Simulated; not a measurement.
## MoClO2F: geometry relaxation

- system: MoClO2F
- method: RKS PBE-D4/def2-SVP

The geometry: force-field start. Figures and captions count atoms from 1; the log counts them from 0 in places.

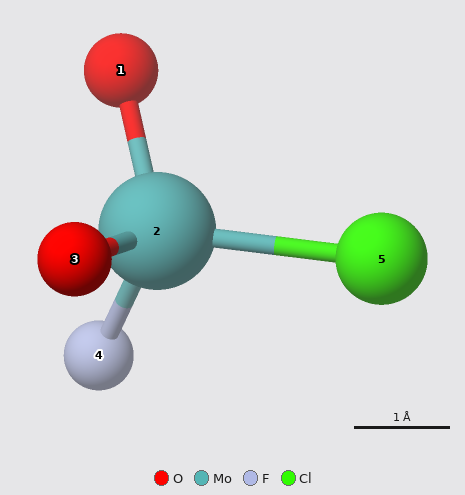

**Figure 1.** The input geometry (ball-and-stick view, seen at a tilt; atoms are numbered from 1 in the order of the input). Sticks mark near contacts. Bond lengths as drawn: Cl–Mo 2.40 Å, F–Mo 1.93 Å and Mo–O 1.79 to 1.81 Å.

### Input file
```yaml
crystal:
  periodic: [false, false, false]
  atoms:
    - {symbol: O, position_ang: [-0.606200, -0.187400, 1.757400]}
    - {symbol: Mo, position_ang: [-0.001600, -0.104200, 0.051300]}
    - {symbol: O, position_ang: [1.590000, -0.920100, -0.002700]}
    - {symbol: F, position_ang: [-1.175900, -1.036500, -1.170700]}
    - {symbol: Cl, position_ang: [0.243600, 2.174500, -0.676700]}
basis:
  gaussian: {orbitals: def2-SVP}
hamiltonian: {xc: pbe, dispersion: d4}
relax: {f_tol: 0.03, max_steps: 200}
```

Launch command:
```bash
dft run in.yaml --threads 4 --pin off --events-out ev --progress --plain --max-ram 10444MiB
```

### Log
```
Functional definition: PBE
  name "PBE"
  cite "Perdew, Burke & Ernzerhof, Phys. Rev. Lett. 77, 3865 (1996) doi:10.1103/PhysRevLett.77.3865"
  parent pbe
  parameter kappa = 0.804
  parameter beta = 0.06672455060314922
  exchange = pbe_x(kappa = kappa, mu = beta*pi^2/3)
  correlation = pbe_c(beta = beta)
932 factors; their error is unknown
mean field evaluation 1: about -21153.3984 eV, gradient 1.0e2 eV
mean field evaluation 2: about -20698.7315 eV, gradient 3.3e2 eV
mean field evaluation 4: about -21168.4364 eV, gradient 5.4e1 eV
mean field evaluation 8: about -21173.5825 eV, gradient 2.0e1 eV
mean field evaluation 16: about -21174.2717 eV, gradient 1.5e-2 eV
mean field -21174.27168020 eV, -778.1401318105 hartree, gradient 8.9e-6 eV, S^2 0.000000; 0 other end points of the search recorded, 0 dependent functions left out
the calculation of the forces begins
reference -21174.27174932 eV, -778.1401343506 hartree; 28, 28 occupied and 63, 63 virtual orbitals, 932 factors
relax step   1: F+E_penalty+E_count = -21174.41484507 eV  Δ(F+E_penalty+E_count) = +0.000e0 eV  max|allowed force component| = 4.770e0 eV/Å  Δτ_max = 0.0000 Å  (34 SCF iters, accepted)
these checks for a lower state are left out or cut short: starts, cluster_reference, orbital_swaps, neighbouring_geometries, increment
932 factors; their error is unknown
mean field -21175.09043673 eV, -778.1702205582 hartree, gradient 2.2e-5 eV, S^2 0.000000; 0 other end points of the search recorded, 0 dependent functions left out
the calculation of the forces begins
reference -21175.09050586 eV, -778.1702230983 hartree; 28, 28 occupied and 63, 63 virtual orbitals, 932 factors
relax step   2: F+E_penalty+E_count = -21175.24398728 eV  Δ(F+E_penalty+E_count) = -8.291e-1 eV  max|allowed force component| = 1.152e0 eV/Å  Δτ_max = 0.1912 Å  (39 SCF iters, accepted)
these checks for a lower state are left out or cut short: starts, cluster_reference, orbital_swaps, neighbouring_geometries, increment
932 factors; their error is unknown
mean field evaluation 32: about -21175.1519 eV, gradient 5.5e0 eV
mean field -21175.13146518 eV, -778.1717283258 hartree, gradient 2.2e-5 eV, S^2 0.000000; 0 other end points of the search recorded, 0 dependent functions left out
the calculation of the forces begins
reference -21175.13153396 eV, -778.1717308532 hartree; 28, 28 occupied and 63, 63 virtual orbitals, 932 factors
relax step   3: F+E_penalty+E_count = -21175.28376687 eV  Δ(F+E_penalty+E_count) = -3.978e-2 eV  max|allowed force component| = 1.112e-1 eV/Å  Δτ_max = 0.0514 Å  (33 SCF iters, accepted)
these checks for a lower state are left out or cut short: starts, cluster_reference, orbital_swaps, neighbouring_geometries, increment
932 factors; their error is unknown
mean field -21175.13239237 eV, -778.1717623993 hartree, gradient 2.3e-5 eV, S^2 0.000000; 0 other end points of the search recorded, 0 dependent functions left out
the calculation of the forces begins
reference -21175.13246105 eV, -778.1717649233 hartree; 28, 28 occupied and 63, 63 virtual orbitals, 932 factors
relax step   4: F+E_penalty+E_count = -21175.28455001 eV  Δ(F+E_penalty+E_count) = -7.831e-4 eV  max|allowed force component| = 2.276e-2 eV/Å  Δτ_max = 0.0096 Å  (32 SCF iters, accepted)
932 factors; their error is unknown
mean field evaluation 64: about -21175.1324 eV, gradient 1.4e-3 eV
```

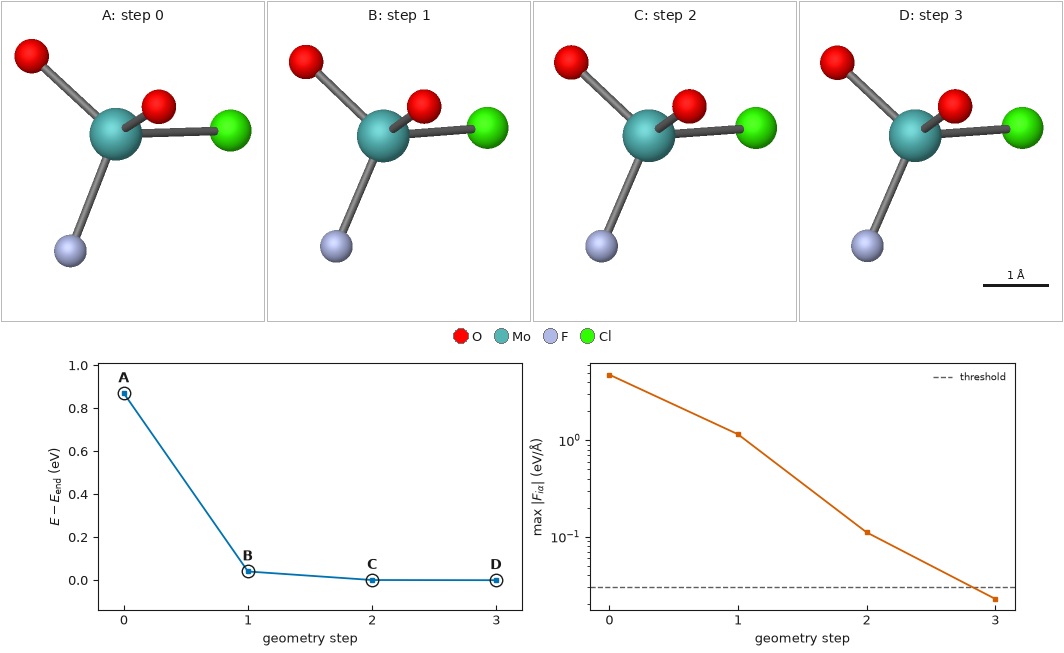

**Figure 2.** Frames of the relaxation (ball-and-stick view, seen at a tilt) above the curves, on which the letters mark them (the first geometry is step 0 here and step 1 in the log).

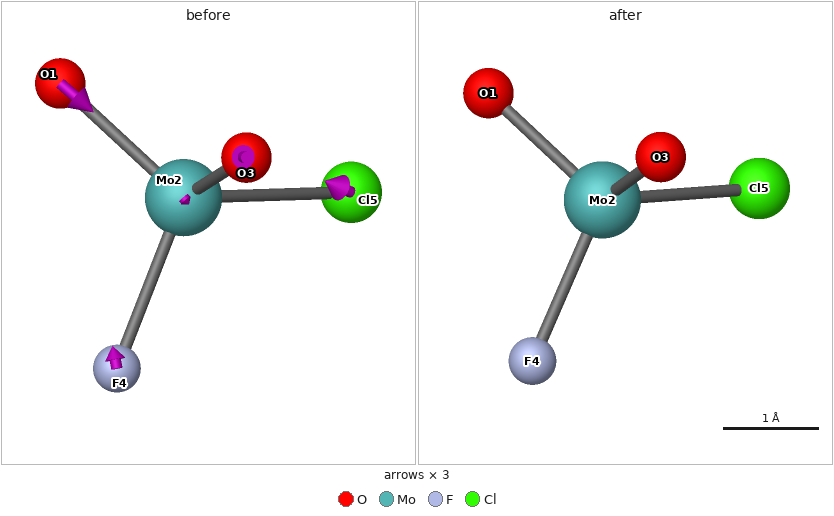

**Figure 3.** Before (left) and after (right) the relaxation, at one scale (ball-and-stick view, seen at a tilt). The pink arrows give the displacements, magnified 3 times. O1 moves most after the best rigid fit: 0.16 Å. By element the largest moves are O 0.16 Å, Cl 0.13 Å, F 0.08 Å, Mo 0.03 Å. Distances before and after: Mo2–Cl5 2.405 → 2.269 Å, O1–Mo2 1.812 → 1.687 Å, Mo2–O3 1.789 → 1.686 Å, Mo2–F4 1.934 → 1.852 Å. Among the angles that change: F4–Mo2–Cl5 109.1° → 112.1°, O3–Mo2–F4 107.5° → 109.8°, O1–Mo2–Cl5 111.3° → 109.2°. The energy falls by 0.870 eV in 3 geometry steps. The largest force component goes from 4.8 to 0.023 eV/Å. (Atoms are counted from 1 in the order of the input.)

```
mean field -21175.13239237 eV, -778.1717623993 hartree, gradient 2.3e-5 eV, S^2 0.000000; 1 other end points of the search recorded, 0 dependent functions left out
the calculation of the forces begins
reference -21175.13246105 eV, -778.1717649233 hartree; 28, 28 occupied and 63, 63 virtual orbitals, 932 factors
Total energy: -21175.28461869 eV, -778.1773566134 hartree
Atom 0 at    -0.559036    -0.164775     1.609711 Å, force    -0.003656     0.005139     0.004929 eV/Å
Atom 1 at     0.003373    -0.101805     0.020993 Å, force    -0.013097    -0.022759    -0.008630 eV/Å
Atom 2 at     1.513008    -0.853595     0.022087 Å, force     0.010133     0.004706    -0.001751 eV/Å
Atom 3 at    -1.154821    -1.020544    -1.094710 Å, force     0.001389     0.003341     0.004641 eV/Å
Atom 4 at     0.247377     2.067019    -0.599480 Å, force     0.005231     0.009573     0.000812 eV/Å
Dipole moment:    -0.086978     0.141967    -0.174803 e Å
```

### Trajectory as extended XYZ (Å, eV, eV/Å), 4 frames, from step=1 to step=4
```
5
Properties=species:S:1:pos:R:3:forces:R:3 step=1 energy=-21174.41484
O    -0.6062   -0.1874    1.7574    1.7000   0.2473  -4.7703
Mo   -0.0016   -0.1042    0.0513    1.1861  -1.6648   2.3413
O     1.5900   -0.9201   -0.0027   -4.0129   2.1292   0.2465
F    -1.1759   -1.0365   -1.1707    1.3012   1.0866   1.5200
Cl    0.2436    2.1745   -0.6767   -0.1743  -1.7982   0.6625
5
Properties=species:S:1:pos:R:3:forces:R:3 step=2 energy=-21175.24399
O    -0.5576   -0.1385    1.6154    0.0631  -0.0431  -0.2477
Mo    0.0001   -0.0972    0.0169    0.0357  -1.1243   0.6134
O     1.5200   -0.8399    0.0134   -0.1579   0.0629   0.0100
F    -1.1529   -1.0083   -1.1082   -0.0704  -0.0480  -0.0290
Cl    0.2403    2.0102   -0.5789    0.1295   1.1524  -0.3468
5
Properties=species:S:1:pos:R:3:forces:R:3 step=3 energy=-21175.28377
O    -0.5597   -0.1598    1.6140    0.0363  -0.0182  -0.0945
Mo    0.0019   -0.1040    0.0223    0.0027  -0.1112   0.0698
O     1.5164   -0.8495    0.0195   -0.0668   0.0165   0.0178
F    -1.1558   -1.0179   -1.0998    0.0175   0.0065   0.0355
Cl    0.2471    2.0576   -0.5975    0.0102   0.1064  -0.0286
5
Properties=species:S:1:pos:R:3:forces:R:3 step=4 energy=-21175.28455
O    -0.5590   -0.1648    1.6097   -0.0037   0.0051   0.0049
Mo    0.0034   -0.1018    0.0210   -0.0131  -0.0228  -0.0086
O     1.5130   -0.8536    0.0221    0.0101   0.0047  -0.0018
F    -1.1548   -1.0205   -1.0947    0.0014   0.0033   0.0046
Cl    0.2474    2.0670   -0.5995    0.0052   0.0096   0.0008
```

### Key numbers

- outcome: converged
- total energy: −21175.2846 eV
- mean-field energy: −21175.1325 eV
- dispersion energy: −0.1522 eV
- SCF solution under orbital rotations: stable
- largest force (length of the vector) at the end: 0.028 eV/Å
- dipole moment: 1.16 D
- hardware: 4 threads of Arm Neoverse V1, 23 GiB of memory available, shared host
- wall time: 5.5 s (CPU time 18 s)
- peak memory: 0.14 GiB
